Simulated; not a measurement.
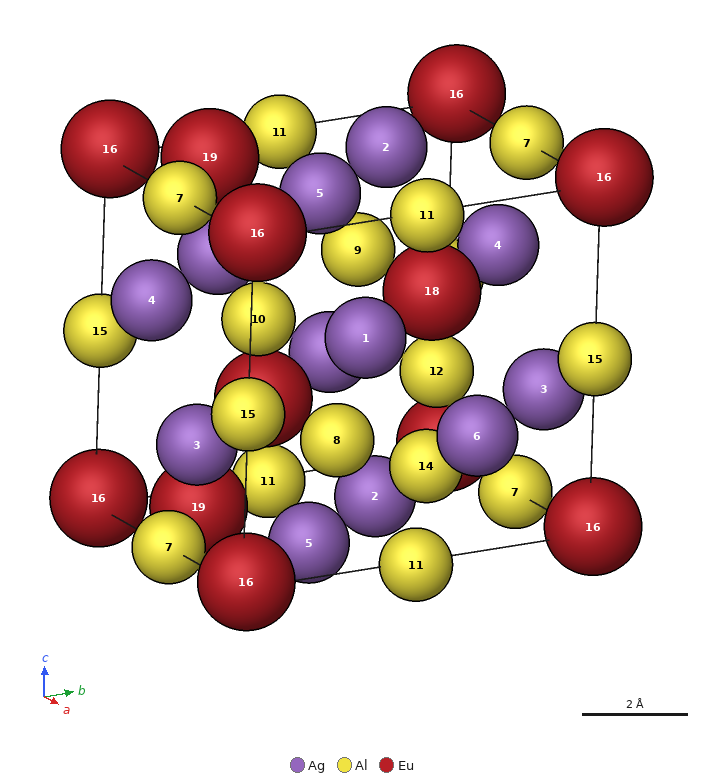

*The structure (spheres-only view of the cell of the calculation, seen slightly off an axis; atoms are numbered from 1 in the order of the input). An atom can appear more than once, as a periodic image.*

## Run report: Eu4Al9Ag6, single-point calculation (part 1 of 2)

Eu4Al9Ag6 (defect cell, 19 atoms in the cell), computed with DFT PBEsol, scalar-relativistic, plane waves, PAW, spin-polarised.

The structure derives from a Materials Project entry. It belongs to a series of runs on one base structure; here: search for the state of the open shells. Figures and captions count atoms from 1; the log counts them from 0 in places.

**The input**
```yaml
crystal:
  lattice:
    - [5.5142520835, 2.9e-09, 4.3560543591]
    - [-2.7571260442, 4.7754823858, 4.3560543591]
    - [-2.7571260393, -4.7754823886, 4.3560543591]
  atoms:
    - { symbol: Ag, position: [0.0, 0.3333333333, 0.6666666667] }
    - { symbol: Ag, position: [0.3333333333, 0.6666666667, 0.0] }
    - { symbol: Ag, position: [0.6666666667, 0.0, 0.3333333333] }
    - { symbol: Ag, position: [0.3333333333, 1.0, 0.6666666667] }
    - { symbol: Ag, position: [0.6666666667, 0.3333333333, 0.0] }
    - { symbol: Ag, position: [0.0, 0.6666666667, 0.3333333333] }
    - { symbol: Al, position: [0.5, 1.0, 1.0] }
    - { symbol: Al, position: [0.8333333333, 0.3333333333, 0.3333333333] }
    - { symbol: Al, position: [0.1666666667, 0.6666666667, 0.6666666667] }
    - { symbol: Al, position: [0.6666666667, 0.1666666667, 0.6666666667] }
    - { symbol: Al, position: [-0.0013789884, 0.5011836316, -0.0099086692] }
    - { symbol: Al, position: [0.3333333333, 0.8333333333, 0.3333333333] }
    - { symbol: Al, position: [0.3459223583, 0.327304291, 0.8342509713] }
    - { symbol: Al, position: [0.6666666667, 0.6666666667, 0.1666666667] }
    - { symbol: Al, position: [0.0, 1.0, 0.5] }
    - { symbol: Eu, position: [-0.0164816514, 0.0176693844, 1.0135828973], spin: 7.37 }
    - { symbol: Eu, position: [0.3333333333, 0.3333333333, 0.3333333333], spin: 7.37 }
    - { symbol: Eu, position: [0.6666666667, 0.6666666667, 0.6666666667], spin: 7.37 }
    - { symbol: Eu, position: [0.1265193946, 0.2459203363, 0.9876709938], spin: 6.0 }
basis:
  ecutwfc: 420
  xc_grid: 2
kpoints:
  mp_grid: { grid: [1, 1, 1], shift: [0.0, 0.0, 0.0] }
hamiltonian:
  xc: pbesol
scf:
  occupations: { method: gaussian, width: 0.05 }
output:
  forces: true
  stress: false
  eigenvalues: true
  populations: true
  hubbard: { sites: [{ species: Eu, l: f }] }
magnetization:
  spin_polarized: true
```

Launched with:
```bash
dft run input.yaml --threads 8 --pin off --max-ram 14336MiB --backend cpu --events-out ev --progress --plain --runs-dir out
```

**Output**
```
Warning: where an SCF of this run starts from atoms to list the orders of its open shells, Eu (sites 15, 16, 17, from 0) starts with 6.32 μB on its 4f shell and 0.68 μB on its 5d shell, in the place of the 7.37 μB that the deck gives it: its open shells can hold no more by Hund's first rule. To start from spheres of the given moment, type scf.initial_density.shell_occupations: []
Warning: where an SCF of this run starts from atoms to list the orders of its open shells, Eu (site 18, from 0) starts with 6.32 μB on its 4f shell, in the place of the 6.00 μB that the deck gives it: an open f shell starts with all that it can hold by Hund's first rule. To start from spheres of the given moment, type scf.initial_density.shell_occupations: []
Eu: projections on atomic orbitals take those of the free atom [Kr 4d10] 4f7 5s2 5p6 5d0 6s2, of charge +0.00 (hamiltonian.pseudopotentials.projection_atoms); the dataset's partial waves leave at most 1.0e-3 of an orbital's norm unspanned inside its sphere
Engine: dft, aarch64-unknown-linux-gnu
Pseudopotentials: kind: paw
Pseudopotential: Ag, paw, valence charge 19, recommended cutoff 420 eV (normal), Ag.paw
Pseudopotential: Al, paw, valence charge 3, recommended cutoff 420 eV (normal), Al.paw
Pseudopotential: Eu, paw, valence charge 17, recommended cutoff 420 eV (normal), Eu.paw
Functional definition: PBEsol
  exchange = pbesol_x
  correlation = pbesol_c
Crystal: 19 atoms, lattice volume = 344.127 Å³
Basis set: ecut = 420 eV, 6705 PW (Γ), exchange–correlation on 96×96×96 points (8 copies of the dense FFT grid, shifted against one another)
Bands: 143, of which v1, the nominal top of the filled ones, is band 105 counted from 1 (104 counted from 0)
Symmetry: 1 space group operations
Space group: P1 (ITA 1), of the structure as read, at distance tolerance 7.0e-5 Å
Magnetic group: BNS 1.1 (UNI 1), of the structure as read, at distance tolerance 7.0e-5 Å
k-points: 1
Non-local potential: Ag, projectors of the file, l = 0: 3, l = 1: 2, l = 2: 2, l = 3: 1
Non-local potential: Al, projectors of the file, l = 0: 2, l = 1: 2, l = 2: 1
Non-local potential: Eu, projectors of the file, l = 0: 3, l = 1: 2, l = 2: 2, l = 3: 3
PAW form: soft (Blöchl's): semilocal exchange-correlation on the pseudo side does not see the compensation charge
PAW frozen core: Ag, regenerated for the run's functional, and the local potential with it (the file was generated under x = pbe(κ = 0.804, μ = 0.2195149727645171), c = pbe(β = 0.06672455060314922))
PAW frozen core: Al, regenerated for the run's functional, and the local potential with it (the file was generated under x = pbe(κ = 0.804, μ = 0.2195149727645171), c = pbe(β = 0.06672455060314922))
PAW frozen core: Eu, regenerated for the run's functional, and the local potential with it (the file was generated under x = pbe(κ = 0.804, μ = 0.2195149727645171), c = pbe(β = 0.06672455060314922))
PAW one-centre angular grid: Ag, 590 points (default); XC on 64 Gauss nodes
PAW one-centre angular grid: Al, 110 points (default); XC on 64 Gauss nodes
PAW one-centre angular grid: Eu, 590 points (default); XC on 64 Gauss nodes
Initial density: superposition of atomic densities (chi_scale 0.1, normalization cell)
Starting moments: Σ|m| = 28.11 μB on 4 of 19 sites
Initial wavefunctions: pseudopotential atomic-orbital guess
Functional: x = pbesol(κ = 0.804, μ = 0.12345679012345678), c = pbesol(β = 0.046)
SCF iter   1: F=—  HF=-84519.522516 eV  |F-HF|=—  |Δ(HF+E_count)|=         —  Δρ=7.12e-2 (↑7.12e-2 ↓6.46e-2)  dr2=1.29e2  dr2_m=1.10e0  M=25.810 μB ∫|m|=26.828 μB  β_m=0.30  ethr=3.10e-3  ⟨swp⟩=9.0  Hψ=1402  notcnv=0  defer=5
Mixer restart at iter 1: flushing history
preconditioner: auto → Resta (q_TF=auto, 2.511 Å⁻¹)  ε∞=9.6  [insulator: Δε(μ)=0.067 eV  Ē_g=8.285 eV  σ=0.050 eV  W_gap=0.52  n_scr=86 (ndim 8)  ℏωp=24.3 eV  f_vac=0.000  D(μ)=38.54/eV (n_scr^D=510)  ε∞_Penn≈9.6]
spin=Collinear: Resta preconditioning applied to the charge; magnetization (m = ρ↑ − ρ↓) channel mixes plain (no charge-response kernel on spin).
SCF iter   2: F=—  HF=-84504.248987 eV  |F-HF|=—  |Δ(HF+E_count)|=    1.53e1  Δρ=3.09e-2 (↑3.09e-2 ↓2.64e-2)  dr2=2.16e1  dr2_m=5.79e-1  M=25.558 μB ∫|m|=26.350 μB  β_m=0.38  ethr=3.10e-3  ⟨swp⟩=3.5  Hψ=602  notcnv=0  defer=39
SCF iter   3: F=—  HF=-84501.297777 eV  |F-HF|=—  |Δ(HF+E_count)|=    2.95e0  Δρ=1.39e-2 (↑1.39e-2 ↓1.10e-2)  dr2=2.26e0  dr2_m=1.83e-1  M=26.247 μB ∫|m|=26.811 μB  β_m=0.43  ethr=3.10e-3  ⟨swp⟩=3.0  Hψ=548  notcnv=0  defer=42
SCF iter   4: F=—  HF=-84501.553362 eV  |F-HF|=—  |Δ(HF+E_count)|=   2.56e-1  Δρ=9.20e-3 (↑9.20e-3 ↓6.05e-3)  dr2=3.84e-1  dr2_m=9.21e-2  M=26.731 μB ∫|m|=27.181 μB  β_m=0.64  ethr=1.08e-3  ⟨swp⟩=4.0  Hψ=460  notcnv=0  defer=42
SCF iter   5: F=—  HF=-84501.938341 eV  |F-HF|=—  |Δ(HF+E_count)|=   3.85e-1  Δρ=8.48e-3 (↑8.48e-3 ↓2.02e-3)  dr2=3.37e-1  dr2_m=5.68e-2  M=26.984 μB ∫|m|=27.532 μB  β_m=0.59  ethr=1.84e-4  ⟨swp⟩=5.0  Hψ=653  notcnv=0  defer=42
SCF iter   6: F=—  HF=-84502.132332 eV  |F-HF|=—  |Δ(HF+E_count)|=   1.94e-1  Δρ=2.33e-3 (↑2.33e-3 ↓1.40e-3)  dr2=4.59e-2  dr2_m=2.91e-3  M=26.999 μB ∫|m|=27.599 μB  β_m=0.80  ethr=1.61e-4  ⟨swp⟩=6.0  Hψ=568  notcnv=0  defer=43
SCF iter   7: F=—  HF=-84502.198991 eV  |F-HF|=—  |Δ(HF+E_count)|=   6.67e-2  Δρ=1.62e-3 (↑1.62e-3 ↓6.51e-4)  dr2=1.50e-2  dr2_m=1.18e-3  M=27.000 μB ∫|m|=27.649 μB  β_m=0.84  ethr=2.19e-5  ⟨swp⟩=4.5  Hψ=550  notcnv=0  defer=43
SCF iter   8: F=—  HF=-84502.219878 eV  |F-HF|=—  |Δ(HF+E_count)|=   2.09e-2  Δρ=8.90e-4 (↑8.90e-4 ↓4.38e-4)  dr2=5.17e-3  dr2_m=5.55e-4  M=27.000 μB ∫|m|=27.680 μB  β_m=0.73  ethr=7.17e-6  ⟨swp⟩=4.0  Hψ=538  notcnv=0  defer=44
SCF iter   9: F=—  HF=-84502.222104 eV  |F-HF|=—  |Δ(HF+E_count)|=   2.23e-3  Δρ=3.26e-4 (↑3.26e-4 ↓2.29e-4)  dr2=7.28e-4  dr2_m=7.96e-5  M=27.000 μB ∫|m|=27.688 μB  β_m=0.80  ethr=2.47e-6  ⟨swp⟩=3.5  Hψ=526  notcnv=0  defer=44
SCF iter  10: F=—  HF=-84502.222581 eV  |F-HF|=—  |Δ(HF+E_count)|=   4.77e-4  Δρ=2.13e-4 (↑2.13e-4 ↓1.27e-4)  dr2=2.95e-4  dr2_m=2.45e-5  M=27.000 μB ∫|m|=27.689 μB  β_m=0.74  ethr=3.48e-7  ⟨swp⟩=4.5  Hψ=507  notcnv=0  defer=42
SCF iter  11: F=—  HF=-84502.222841 eV  |F-HF|=—  |Δ(HF+E_count)|=   2.61e-4  Δρ=1.28e-4 (↑1.28e-4 ↓4.68e-5)  dr2=9.14e-5  dr2_m=9.93e-6  M=27.000 μB ∫|m|=27.691 μB  β_m=0.83  ethr=1.41e-7  ⟨swp⟩=2.0  Hψ=484  notcnv=0  defer=42
SCF iter  12: F=—  HF=-84502.236221 eV  |F-HF|=—  |Δ(HF+E_count)|=   1.34e-2  Δρ=4.97e-5 (↑4.97e-5 ↓2.35e-5)  dr2=2.32e-5  dr2_m=1.28e-6  M=27.000 μB ∫|m|=27.692 μB  β_m=0.91  ethr=4.37e-8  ⟨swp⟩=2.0  Hψ=448  notcnv=0  defer=42
SCF iter  13: F=—  HF=-84502.236248 eV  |F-HF|=—  |Δ(HF+E_count)|=   2.62e-5  Δρ=1.32e-5 (↑1.32e-5 ↓9.99e-6)  dr2=1.61e-6  dr2_m=1.51e-7  M=27.000 μB ∫|m|=27.692 μB  β_m=0.93  ethr=1.11e-8  ⟨swp⟩=2.0  Hψ=448  notcnv=0  defer=42
SCF iter  14: F=—  HF=-84502.236248 eV  |F-HF|=—  |Δ(HF+E_count)|=   4.02e-7  Δρ=1.28e-5 (↑1.28e-5 ↓5.67e-6)  dr2=1.02e-6  dr2_m=1.12e-7  M=27.000 μB ∫|m|=27.692 μB  β_m=0.78  ethr=7.72e-10  ⟨swp⟩=2.0  Hψ=484  notcnv=0  defer=42
SCF iter  15: F=—  HF=-84502.236249 eV  |F-HF|=—  |Δ(HF+E_count)|=   5.01e-7  Δρ=3.44e-6 (↑3.44e-6 ↓2.54e-6)  dr2=4.48e-8  dr2_m=1.96e-8  M=27.000 μB ∫|m|=27.693 μB  β_m=0.75  ethr=4.87e-10  ⟨swp⟩=2.0  Hψ=448  notcnv=0  defer=42
SCF iter  16: F=—  HF=-84502.236249 eV  |F-HF|=—  |Δ(HF+E_count)|=   9.49e-8  Δρ=2.66e-6 (↑2.66e-6 ↓1.06e-6)  dr2=3.94e-8  dr2_m=5.71e-9  M=27.000 μB ∫|m|=27.692 μB  β_m=0.68  ethr=2.14e-11  ⟨swp⟩=2.0  Hψ=448  notcnv=0  defer=42
SCF iter  17: F=—  HF=-84502.236249 eV  |F-HF|=—  |Δ(HF+E_count)|=   1.63e-8  Δρ=1.82e-6 (↑1.82e-6 ↓4.87e-7)  dr2=1.53e-8  dr2_m=1.99e-9  M=27.000 μB ∫|m|=27.693 μB  β_m=0.65  ethr=1.88e-11  ⟨swp⟩=2.0  Hψ=447  notcnv=0  defer=42
SCF iter  18: F=—  HF=-84502.236249 eV  |F-HF|=—  |Δ(HF+E_count)|=   1.84e-8  Δρ=7.62e-7 (↑7.62e-7 ↓2.34e-7)  dr2=3.34e-9  dr2_m=4.27e-10  M=27.000 μB ∫|m|=27.693 μB  β_m=0.78  ethr=7.32e-12  ⟨swp⟩=2.0  Hψ=448  notcnv=0  defer=42
SCF iter  19: F=-84502.236249 eV  HF=-84502.236249 eV  |F-HF|=5.56e-8  |Δ(HF+E_count)|=   5.46e-9  Δρ=3.15e-6 (↑3.15e-6 ↓3.98e-7)  dr2=5.34e-8  dr2_m=6.34e-9  M=27.000 μB ∫|m|=27.692 μB  ethr=1.60e-12  ⟨swp⟩=14.0  Hψ=1762  notcnv=0
SCF 1 converged in 19 iterations: F = -84502.236249 eV  dr2 = 5.34e-8
  greatest PAW one-centre occupation: 1.002 electrons in one spin orbital (limit 2), on the Eu atom at site 18 (counted from 0), in its partial waves of l = 0
```

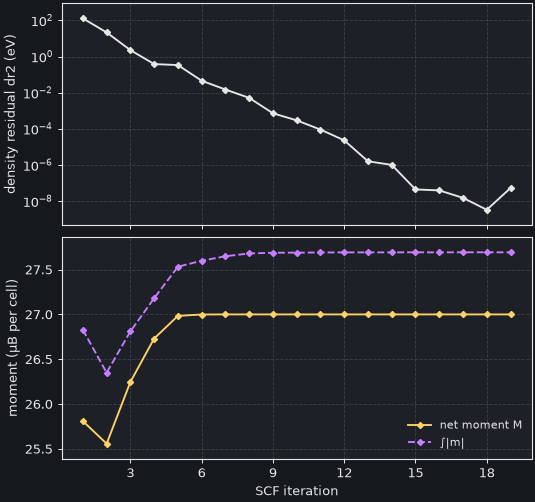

*Convergence of the self-consistent field: density residual dr2 and magnetic moment against the SCF iteration.*

The residual comes down, with one marked jump up, by a factor of about 15, at step 19. The net moment goes from 25.8 to 27.0 μB per cell.

```
WARN: an SCF from ferrimagnetic starting moments (0.00, 0.00, 0.00, 0.00, 0.00, 0.00, 0.00, 0.00, 0.00, 0.00, 0.00, 0.00, 0.00, 0.00, 0.00, -7.37, 7.37, 7.37, 6.32 Bohr magnetons, atom by atom) was not made, by what the run has read of turns of its moments that order reads lower: the deck asks for what bars it, or types moments that do (magnetization.spin_polarized, in the input reference, names some of the keys), or the run goes by scf.lower_state_search: light, the default, which as a rule tries one only behind a close that has lost an order of both signs, or on which an open d or half-filled 4f shell of a PAW file has lost a moment that was set nearer to Hund's than to what is left; or, under a Hubbard U, one that names an f shell that the input leaves bare beside given moments, or a larger moment for a shell of low spin that is given one. standard, with a start from the atoms, tries one behind each close (in a relaxation, ahead of its steps or at their end). To set out from that order, type those moments (crystal.atoms[].spin; where shells were raised to Hund's moment, beside crystal.symmetry.detect: false) under scf.lower_state_search: light. The bands of the close that named these starting moments, or of the one ahead of a search that led to it (under cold or Methfessel-Paxton smearing those of the Gaussian ahead of it) read a cost of -1103.97 meV for the turn to them, carried on from a small turn
SCF converged after 19 iterations
Magnetization: 26.9999 μB (118.0000 up, 91.0000 down)
Absolute magnetization: 27.7157 μB (∫|ρ↑−ρ↓|, with the PAW one-centre terms)
Spin contamination: 0.5630 ħ² per cell (⟨S²⟩ above its minimum at these occupations)
Per-site moments (μB) at R_I (Å): [(0.039808387732415296, 1.0327005894420531), (0.0019490528164258678, 1.1128113244876), (0.01668397495773012, 1.1128113244914604), (0.00917339163258009, 1.1026706497142673), (0.015373610640773297, 1.080553478268777), (0.006422336604790584, 1.1128113244874036), (0.007981112186205435, 1.1085592258653407), (-0.015152274808567177, 1.1128113244876), (0.02927045176572872, 1.1128113244876), (-0.03209085446572728, 1.1030325878240972), (0.02172883389706694, 0.8021871341965322), (0.023476189072431673, 1.1128113244896949), (0.032554608177349974, 0.7884202473723317), (-0.03143791901455685, 1.1128113244874036), (0.007369135834101748, 1.1128113246324753), (5.721434963242338, 0.8029858355779435), (6.675412584064322, 1.257507775013596), (6.642979372085515, 1.313257656538123), (5.862126505278219, 0.7884202473723317)]
Free energy (F): -84502.236249 eV
Harris-Foulkes:  -84502.236249 eV  (|F-HF|=5.56e-8)
Internal energy: -84502.219041 eV  (E = F + TS)
E sigma→0 (E₀):  -84502.227645 eV
Entropy (-TS):   -0.017208 eV (-0.906 meV/atom)
Fermi energy:    12.997384 eV
--- Per-component energies (eV) ---
  E_band       = -1685.662300
  E_kinetic    = 4883.749976
  E_local      = -28238.702090  (includes V_loc(G=0)·N_el)
  E_nonlocal   = 2395.038104
  E_hartree    = 12566.565147
  E_xc         = -2208.428540
  E_vxc        = -2540.778153  (∫ρ·V_xc dr)
  E_paw        = -52197.654944  (= ΣΔE_a)
  E_vpaw       = -3318.115568  (= ΣTr[D̂ρ^β])
  E_aug_tail   = 0.001722  (compensation charges beyond the density's cutoff)
  E_ewald      = -21707.244425
  E_core_change = 4.456010  (= ΣΔE_core)
  E_smearing   = -0.017208  (= −TS)
  E_closure    = -0.000000  (closes the sum)
  Σ components = -84502.236249   (vs F -84502.236249, Δ=0.00e0)
```

Cost: the PBEsol single point behind this (19 atoms in its input) needed 4.8 s of wall time on 8 threads of Arm Neoverse V1, with a peak memory of 0.68 GiB. The host was shared, so the time is rough. The program was a development build.
